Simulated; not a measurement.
**CdI2: phonon calculation**

CdI2 (3 atoms in the cell), computed with DFT, r2SCAN, PAW with the program's default frozen-core files, scalar-relativistic; harmonic phonons by finite displacements, no spin polarisation.

The structure derives from an entry of the Crystallography Open Database. It belongs to a series of runs on one base structure; here: zone-centre phonons by PAW under 7 GPa. Figures and captions count atoms from 1; the log counts them from 0 in places.

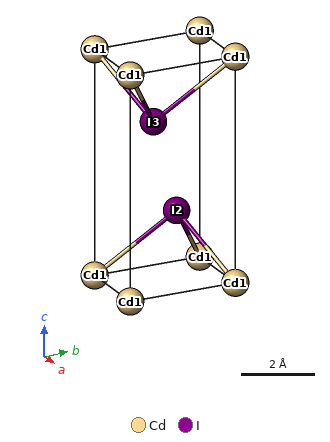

**Figure 1.** The structure as given in the input (ball-and-stick view of the cell of the calculation, seen slightly off an axis; atoms are numbered from 1 in the order of the input). Near neighbours in the crystal (not all of them lie inside the picture): Cd has 6 I at 2.91 Å; I has 3 Cd at 2.91 Å.

Input file
```yaml
crystal:
  lattice:
    - [4.05349661251, 0.0, 0.0]
    - [-2.02674830626, 3.51043104059, 0.0]
    - [0.0, 0.0, 6.37443702459]
  atoms:
    - { symbol: Cd, position: [0.0, 0.0, 0.0] }
    - { symbol: I, position: [0.333333333333, 0.666666666667, 0.270864504724] }
    - { symbol: I, position: [0.666666666667, 0.333333333333, 0.729135495276] }
kpoints:
  mp_grid: { grid: [6, 6, 4] }
scf:
  occupations: { method: fixed }
hamiltonian:
  xc: r2scan
  pseudopotentials: { kind: paw }
phonons:
  supercell: [1, 1, 1]
```

Launched with:
```bash
dft run input.yaml --threads 1 --pin off --max-ram 3072MiB --backend cpu --events-out ev --progress --plain --runs-dir out
```

The program's output
```
Engine: dft, x86_64-unknown-linux-gnu
Pseudopotentials: kind: paw
Pseudopotential: Cd, paw, valence charge 20, recommended cutoff 500 eV (meta_gga), Cd.paw
Pseudopotential: I, paw, valence charge 17, recommended cutoff 500 eV (meta_gga), I.paw
Functional definition: r2SCAN
  parameter k0 = 0.174
  parameter k1 = 0.065
  parameter a1 = 4.9479
  exchange = r2scan_x(k0 = k0, k1 = k1, a1 = a1)
  correlation = r2scan_c
Crystal: 3 atoms, lattice volume = 90.705 Å³
Basis set: ecut = 500 eV, 2333 PW (Γ), exchange–correlation on 150×150×240 points (125 copies of the dense FFT grid, shifted against one another)
Bands: 33, of which v1, the nominal top of the filled ones, is band 27 counted from 1 (26 counted from 0)
Symmetry: 12 space group operations
k-points: 24 of 144
Non-local potential: Cd, projectors of the file, l = 0: 3, l = 1: 2, l = 2: 2, l = 3: 1
Non-local potential: I, projectors of the file, l = 0: 2, l = 1: 2, l = 2: 2, l = 3: 2
PAW form: soft (Blöchl's): semilocal exchange-correlation on the pseudo side does not see the compensation charge
PAW frozen core: Cd, regenerated for the run's functional (the file was generated under x = pbe(κ = 0.804, μ = 0.2195149727645171), c = pbe(β = 0.06672455060314922))
PAW frozen core: I, regenerated for the run's functional (the file was generated under x = pbe(κ = 0.804, μ = 0.2195149727645171), c = pbe(β = 0.06672455060314922))
PAW one-centre angular grid: Cd, 590 points (default); XC on 160 Gauss nodes
PAW one-centre angular grid: I, 590 points (default); XC on 160 Gauss nodes
Initial density: superposition of atomic densities (neutral atoms: chi_scale 0, normalization atom), corrected by the library's trained network
Initial wavefunctions: pseudopotential atomic-orbital guess
Functional: x = r2scan, c = r2scan; τ floored in thin density (d = 2e-4 eV/Å³)
SCF iter   1: F=—  HF=-23326.027373 eV  |F-HF|=—  |Δ(HF+E_count)|=         —  Δρ=4.70e-3  dr2=1.34e-2  dr2_τ=1.46e-2  ethr=1.77e-3  ⟨swp⟩=5.0  Hψ=2805  notcnv=0  defer=89
preconditioner: auto → Resta (q_TF=auto, 2.502 Å⁻¹)  ε∞=3.4  [insulator: Δε(μ)=2.539 eV  Ē_g=12.702 eV  n_scr=22 (ndim 8)  ℏωp=19.9 eV  f_vac=0.046  ε∞_Penn≈3.4]
SCF iter   2: F=—  HF=-23326.042260 eV  |F-HF|=—  |Δ(HF+E_count)|=   1.49e-2  Δρ=2.64e-3  dr2=4.03e-3  dr2_τ=5.23e-4  ethr=2.47e-5  ⟨swp⟩=3.0  Hψ=1376  notcnv=0  defer=93
SCF iter   3: F=—  HF=-23326.043669 eV  |F-HF|=—  |Δ(HF+E_count)|=   1.41e-3  Δρ=4.39e-4  dr2=1.38e-4  dr2_τ=6.81e-6  ethr=7.47e-6  ⟨swp⟩=2.8  Hψ=1349  notcnv=0  defer=93
SCF iter   4: F=—  HF=-23326.043738 eV  |F-HF|=—  |Δ(HF+E_count)|=   6.88e-5  Δρ=9.11e-5  dr2=5.42e-6  dr2_τ=2.68e-7  ethr=2.55e-7  ⟨swp⟩=2.0  Hψ=1413  notcnv=0  defer=93
SCF iter   5: F=—  HF=-23326.043744 eV  |F-HF|=—  |Δ(HF+E_count)|=   5.74e-6  Δρ=3.16e-5  dr2=5.76e-7  dr2_τ=4.06e-8  ethr=1.00e-8  ⟨swp⟩=2.0  Hψ=1383  notcnv=0  defer=90
SCF iter   6: F=—  HF=-23326.043752 eV  |F-HF|=—  |Δ(HF+E_count)|=   7.95e-6  Δρ=4.56e-6  dr2=2.66e-8  dr2_τ=9.09e-10  ethr=1.07e-9  ⟨swp⟩=2.0  Hψ=1384  notcnv=0  defer=90
SCF iter   7: F=—  HF=-23326.043752 eV  |F-HF|=—  |Δ(HF+E_count)|=   1.22e-8  Δρ=2.13e-6  dr2=4.17e-9  dr2_τ=1.32e-10  ethr=4.93e-11  ⟨swp⟩=2.0  Hψ=1311  notcnv=0  defer=90
SCF iter   8: F=—  HF=-23326.043752 eV  |F-HF|=—  |Δ(HF+E_count)|=  1.67e-10  Δρ=6.03e-7  dr2=3.06e-10  dr2_τ=1.09e-11  ethr=7.73e-12  ⟨swp⟩=2.0  Hψ=1311  notcnv=0  defer=90
SCF iter   9: F=-23326.043752 eV  HF=-23326.043752 eV  |F-HF|=3.64e-12  |Δ(HF+E_count)|=  1.20e-10  Δρ=1.20e-7  dr2=1.29e-11  dr2_τ=3.59e-13  ethr=1.00e-12  ⟨swp⟩=13.0  Hψ=4417  notcnv=0
SCF 1 converged in 9 iterations: F = -23326.043752 eV  dr2 = 1.29e-11
  greatest PAW one-centre occupation: 1.002 electrons in one spin orbital (limit 2), on the Cd atom at site 0 (counted from 0), in its partial waves of l = 1
Initial density: handed on by an earlier stage of this run
Initial wavefunctions: those handed on with the density
iter 1 solved again at ethr=1.00e-12 eV; its pass at ethr=3.10e-3 eV (dr2=1.32e-11 eV) is discarded
SCF iter   1: F=—  HF=-23326.043752 eV  |F-HF|=—  |Δ(HF+E_count)|=         —  Δρ=1.20e-7  dr2=1.29e-11  dr2_τ=3.59e-13  ethr=1.00e-12  ⟨swp⟩=3.0  Hψ=3082  notcnv=0
preconditioner: auto → Resta (q_TF=auto, 2.502 Å⁻¹)  ε∞=3.5  [insulator: Δε(μ)=2.566 eV  Ē_g=12.687 eV  n_scr=22 (ndim 8)  ℏωp=19.9 eV  f_vac=0.050  ε∞_Penn≈3.5]
SCF iter   2: F=-23326.043752 eV  HF=-23326.043752 eV  |F-HF|=0.00e0  |Δ(HF+E_count)|=  3.64e-12  Δρ=5.65e-8  dr2=4.01e-12  dr2_τ=5.39e-14  ethr=1.00e-12  ⟨swp⟩=4.0  Hψ=2422  notcnv=0
SCF 2 converged in 2 iterations: F = -23326.043752 eV  dr2 = 4.01e-12
Symmetry: 2 space group operations
k-points: 47 of 144 (time reversal used)
iter 1 solved again at ethr=1.08e-7 eV; its pass at ethr=3.10e-3 eV (dr2=5.81e-5 eV) is discarded
SCF iter   1: F=—  HF=-23326.043728 eV  |F-HF|=—  |Δ(HF+E_count)|=         —  Δρ=3.90e-5  dr2=2.85e-6  dr2_τ=1.05e-7  ethr=1.08e-7  ⟨swp⟩=3.0  Hψ=6517  notcnv=0  defer=186
preconditioner: auto → Resta (q_TF=auto, 2.502 Å⁻¹)  ε∞=3.5  [insulator: Δε(μ)=2.566 eV  Ē_g=12.688 eV  n_scr=22 (ndim 8)  ℏωp=19.9 eV  f_vac=0.050  ε∞_Penn≈3.5]
SCF iter   2: F=—  HF=-23326.043738 eV  |F-HF|=—  |Δ(HF+E_count)|=   9.86e-6  Δρ=1.85e-5  dr2=6.76e-7  dr2_τ=2.44e-8  ethr=5.28e-9  ⟨swp⟩=2.0  Hψ=2057  notcnv=0  defer=110
SCF iter   3: F=—  HF=-23326.043738 eV  |F-HF|=—  |Δ(HF+E_count)|=   7.52e-9  Δρ=6.07e-6  dr2=5.60e-8  dr2_τ=1.97e-9  ethr=1.25e-9  ⟨swp⟩=2.0  Hψ=1868  notcnv=0  defer=112
SCF iter   4: F=—  HF=-23326.043738 eV  |F-HF|=—  |Δ(HF+E_count)|=   1.04e-8  Δρ=1.70e-6  dr2=3.46e-9  dr2_τ=1.00e-10  ethr=1.04e-10  ⟨swp⟩=2.0  Hψ=2089  notcnv=0  defer=112
SCF iter   5: F=—  HF=-23326.043738 eV  |F-HF|=—  |Δ(HF+E_count)|=   1.32e-9  Δρ=5.19e-7  dr2=1.95e-10  dr2_τ=2.90e-11  ethr=6.41e-12  ⟨swp⟩=3.0  Hψ=2602  notcnv=0  defer=112
SCF iter   6: F=—  HF=-23326.043738 eV  |F-HF|=—  |Δ(HF+E_count)|=  7.28e-12  Δρ=1.52e-7  dr2=2.06e-11  dr2_τ=7.51e-13  ethr=1.00e-12  ⟨swp⟩=3.0  Hψ=2944  notcnv=0  defer=112
SCF iter   7: F=-23326.043738 eV  HF=-23326.043738 eV  |F-HF|=0.00e0  |Δ(HF+E_count)|=  1.09e-11  Δρ=6.17e-8  dr2=2.44e-12  dr2_τ=1.71e-13  ethr=1.00e-12  ⟨swp⟩=6.0  Hψ=6327  notcnv=0
SCF 3 converged in 7 iterations: F = -23326.043738 eV  dr2 = 2.44e-12
iter 1 solved again at ethr=1.14e-8 eV; its pass at ethr=3.10e-3 eV (dr2=6.14e-6 eV) is discarded
SCF iter   1: F=—  HF=-23326.043725 eV  |F-HF|=—  |Δ(HF+E_count)|=         —  Δρ=2.74e-5  dr2=1.32e-6  dr2_τ=4.45e-8  ethr=1.14e-8  ⟨swp⟩=3.1  Hψ=7086  notcnv=0  defer=187
preconditioner: auto → Resta (q_TF=auto, 2.502 Å⁻¹)  ε∞=3.5  [insulator: Δε(μ)=2.562 eV  Ē_g=12.686 eV  n_scr=22 (ndim 8)  ℏωp=19.9 eV  f_vac=0.050  ε∞_Penn≈3.5]
SCF iter   2: F=—  HF=-23326.043741 eV  |F-HF|=—  |Δ(HF+E_count)|=   1.63e-5  Δρ=1.42e-5  dr2=3.10e-7  dr2_τ=1.04e-8  ethr=2.44e-9  ⟨swp⟩=2.0  Hψ=1769  notcnv=0  defer=169
SCF iter   3: F=—  HF=-23326.043742 eV  |F-HF|=—  |Δ(HF+E_count)|=   5.11e-8  Δρ=3.89e-6  dr2=1.74e-8  dr2_τ=5.41e-10  ethr=5.75e-10  ⟨swp⟩=2.0  Hψ=1812  notcnv=0  defer=169
SCF iter   4: F=—  HF=-23326.043742 eV  |F-HF|=—  |Δ(HF+E_count)|=   5.94e-9  Δρ=1.13e-6  dr2=1.53e-9  dr2_τ=6.44e-11  ethr=3.22e-11  ⟨swp⟩=2.0  Hψ=2096  notcnv=0  defer=169
SCF iter   5: F=—  HF=-23326.043742 eV  |F-HF|=—  |Δ(HF+E_count)|=  6.11e-10  Δρ=3.58e-7  dr2=9.21e-11  dr2_τ=7.85e-12  ethr=2.83e-12  ⟨swp⟩=3.0  Hψ=2710  notcnv=0  defer=169
SCF iter   6: F=—  HF=-23326.043742 eV  |F-HF|=—  |Δ(HF+E_count)|=  7.28e-12  Δρ=1.06e-7  dr2=8.34e-12  dr2_τ=5.45e-13  ethr=1.00e-12  ⟨swp⟩=2.0  Hψ=2116  notcnv=0  defer=169
SCF iter   7: F=-23326.043742 eV  HF=-23326.043742 eV  |F-HF|=7.28e-12  |Δ(HF+E_count)|=  1.09e-11  Δρ=2.93e-8  dr2=7.19e-13  dr2_τ=3.63e-14  ethr=1.00e-12  ⟨swp⟩=6.0  Hψ=5845  notcnv=0
SCF 4 converged in 7 iterations: F = -23326.043742 eV  dr2 = 7.19e-13
iter 1 solved again at ethr=1.00e-12 eV; its pass at ethr=3.10e-3 eV (dr2=5.20e-10 eV) is discarded
SCF iter   1: F=—  HF=-23326.043738 eV  |F-HF|=—  |Δ(HF+E_count)|=         —  Δρ=1.07e-6  dr2=3.01e-10  dr2_τ=5.95e-9  ethr=1.00e-12  ⟨swp⟩=3.2  Hψ=7334  notcnv=0  defer=135
preconditioner: auto → Resta (q_TF=auto, 2.502 Å⁻¹)  ε∞=3.5  [insulator: Δε(μ)=2.569 eV  Ē_g=12.688 eV  n_scr=22 (ndim 8)  ℏωp=19.9 eV  f_vac=0.050  ε∞_Penn≈3.5]
SCF iter   2: F=—  HF=-23326.043738 eV  |F-HF|=—  |Δ(HF+E_count)|=  8.51e-10  Δρ=5.53e-7  dr2=8.43e-11  dr2_τ=2.63e-12  ethr=1.00e-12  ⟨swp⟩=2.0  Hψ=2148  notcnv=0  defer=135
SCF iter   3: F=-23326.043738 eV  HF=-23326.043738 eV  |F-HF|=3.64e-12  |Δ(HF+E_count)|=  5.82e-11  Δρ=8.02e-8  dr2=5.41e-12  dr2_τ=1.62e-13  ethr=1.00e-12  ⟨swp⟩=5.5  Hψ=6556  notcnv=0
SCF 5 converged in 3 iterations: F = -23326.043738 eV  dr2 = 5.41e-12
SCF converged after 2 iterations
Free energy (F): -23326.043752 eV
Harris-Foulkes:  -23326.043752 eV  (|F-HF|=0.00e0)
Internal energy: -23326.043752 eV  (E = F + TS)
E sigma→0 (E₀):  -23326.043752 eV
Fermi energy:    8.533978 eV
--- Per-component energies (eV) ---
  E_band       = -1193.119833
  E_kinetic    = 886.701928
  E_local      = -7430.122901  (includes V_loc(G=0)·N_el)
  E_nonlocal   = -145.677104
  E_hartree    = 3703.319725
  E_xc         = -411.796109
  E_vxc        = -526.724318  (∫ρ·V_xc dr)
  E_paw        = -13784.108290  (= ΣΔE_a)
  E_vpaw       = -1417.021342  (= ΣTr[D̂ρ^β])
  E_aug_tail   = -0.000061  (compensation charges beyond the density's cutoff)
  E_vtau       = 33.084533  (kinetic-family band-sum trace: ∫τ·v_τ [+ j·A + Jᵃ·Aᵃ] dr)
  E_ewald      = -6143.942276
  E_core_change = -0.418665  (= ΣΔE_core)
  E_smearing   = -0.000000  (= −TS)
  E_closure    = -0.000000  (closes the sum)
  Σ components = -23326.043752   (vs F -23326.043752, Δ=0.00e0)
--- Forces (eV/Å), atoms counted from 1 ---
  atom   1  Cd     0.00000000     0.00000000     0.00000000
  atom   2  I      0.00000000     0.00000000     0.00104881
  atom   3  I     -0.00000000    -0.00000000    -0.00104881
  max |Σ_I F_I| component: 2.31e-18 eV/Å
--- Band table (eV; the first three rows and the last of 24) ---
  k-point 0: bands = ["-96.0624", "-56.2352", "-56.2352", "-56.2223", "-36.4902", "-36.4902", "-36.4878", "-36.4878", "-36.4840", "-36.4836", "-36.4836", "-36.4836", "-36.4836", "-36.4836", "-4.8153", "-3.6410", "0.2459", "0.2459", "0.3673", "0.5008", "0.5008", "3.7171", "8.1339", "8.1339", "8.1479", "8.1479", "8.4195", "11.9231", "13.4569", "15.5506", "15.5506", "17.5174", "18.4698"]
  k-point 1: bands = ["-96.0624", "-56.2352", "-56.2352", "-56.2223", "-36.4901", "-36.4901", "-36.4879", "-36.4879", "-36.4840", "-36.4839", "-36.4839", "-36.4837", "-36.4833", "-36.4833", "-4.6763", "-3.8570", "0.2466", "0.2466", "0.3842", "0.5007", "0.5007", "4.2370", "7.3847", "7.8992", "7.8992", "8.4112", "8.4112", "12.7099", "13.5934", "15.3376", "15.3376", "16.7845", "17.7132"]
  k-point 2: bands = ["-96.0625", "-56.2353", "-56.2353", "-56.2223", "-36.4899", "-36.4899", "-36.4880", "-36.4880", "-36.4840", "-36.4840", "-36.4839", "-36.4838", "-36.4832", "-36.4832", "-4.3221", "-4.2843", "0.2474", "0.2474", "0.3985", "0.5005", "0.5005", "5.3362", "5.9335", "7.8057", "7.8057", "8.5340", "8.5340", "13.4300", "13.7065", "15.1530", "15.1530", "16.1016", "17.3450"]
  k-point 23: bands = ["-96.0624", "-56.2357", "-56.2357", "-56.2222", "-36.4898", "-36.4890", "-36.4890", "-36.4880", "-36.4833", "-36.4833", "-36.4833", "-36.4829", "-36.4827", "-36.4827", "-3.6716", "-3.6716", "0.4518", "0.4518", "0.5319", "0.5765", "0.5765", "4.3768", "4.9390", "4.9390", "5.2852", "8.2408", "8.2408", "12.7072", "14.1905", "14.1905", "15.6695", "17.1244", "18.3844"]
--- Phonons: 3 displaced members + reference (amplitude 0.0025 Å, Σ member SCF iterations 17) ---
  symmetry images taken by strict's conditions (phonons.symmetry_images: auto; settled by no image being taken that strict refuses)
  ASR residual: 1.214e-4 → 0.000e0 eV/Å²; symmetrization residual: 1.693e-4 eV/Å²
  largest component of a force at the reference: 1.0e-3 eV/Å
  ASR residual per site (eV/Å²): 5.50e-5 1.21e-4 1.21e-4
  Γ frequencies (cm⁻¹): 0.00 0.00 0.00 81.16 81.16 107.47 107.47 141.16 153.77
  density of states and harmonic sums: on the 18×18×10 q-mesh, interpolated from the force constants of a 1×1×1 supercell (no non-analytic term)
  largest difference from the sums on the solved wave vectors: F 6.81e-1 eV, S 9.39e-4 and C_V 2.58e-4 eV/K
  zero-point energy: 0.049784 eV/cell   skipped modes (ω ≤ 0): 3   left out of the sums: 1.03e-4 of the cell's modes: C_V's classical limit lies that fraction below 3 k_B per atom; for a crystal, a wire or a layer, F and S can be off by more, and a phonons.interpolated_qmesh denser along its periods is the remedy for the sampling
```

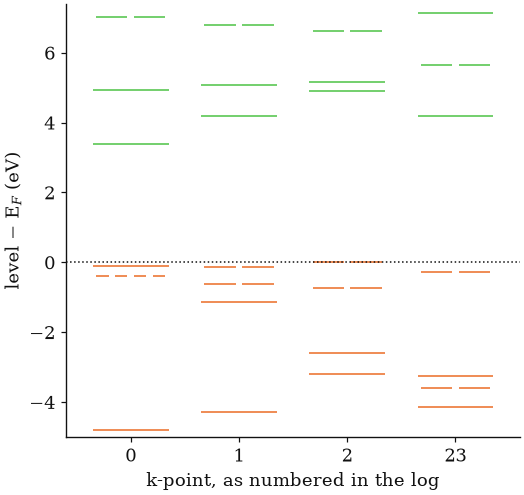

**Figure 2.** Kohn–Sham levels near the Fermi level (dotted) at the few k-points that the log prints; levels within 0.02 eV of each other stand side by side. Among these points the highest filled and lowest empty levels are 3.39 eV apart; the gap on the full mesh, 2.57 eV, has an edge at a point that isn't printed.

Key numbers

| quantity | value |
| --- | --- |
| outcome | converged |
| space group (tolerance 0.01 Å) | P-3m1 (164) |
| electrons treated | 54 |
| free energy | −23326.0438 eV |
| Fermi energy | 8.534 eV |
| gap on the k-point mesh | 2.57 eV |
| largest force (length of the vector) | 0.001 eV/Å |
| hardware | 1 thread of Intel Xeon (Granite Rapids), 64 GiB of memory available, shared host |
| wall time | 39 s |
| peak memory | 0.83 GiB |
